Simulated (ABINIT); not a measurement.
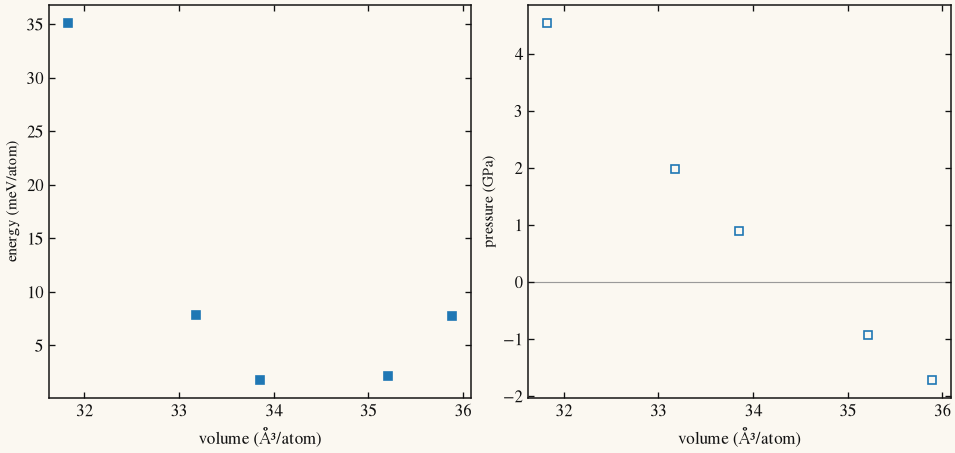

The picture above shows the energy and pressure against volume for BiTe, space group Fm-3m (No. 225).

Structure:
```xyz
2
Lattice="0.0000 3.2350 3.2350 3.2350 0.0000 3.2350 3.2350 3.2350 0.0000" Properties=species:S:1:pos:R:3 pbc="T T T"
Bi    0.0000    0.0000    0.0000
Te    3.2350    3.2350    3.2350
```

Computed with ABINIT 10.8.3: plane-wave DFT, no spin polarisation; energies at scaled volumes of the given cell, shape and fractions fixed, counted from the fit's minimum, third-order Birch-Murnaghan fit. Level: PBE.

```tsv
setting	value
k mesh	7×7×7
occupations	Fermi–Dirac
smearing width	0.05 eV
potentials	JTH PAW PBE v2.0 sp
wave cutoff	408.2 eV
program settings	ecut fine grid 816.342 eV
```

The points at volume 32.50 Å³/atom and 34.53 Å³/atom are left out of the plot. What values does the calculation give there?

```
volume (Å³/atom)  energy (meV/atom)  pressure (GPa)
           32.50              18.78            3.19
           34.53               0.01           -0.07
```

Note: pressures at fixed basis lie under the slope of the energies; spin-orbit coupling left out, heavy elements.

Run time: the PBE equation of state behind this (2 atoms in its input) took 40 s of wall time on one thread of Arm Neoverse V2. Launch command: `abinit run.abi > log 2>&1`. The host was shared, so the time is rough.
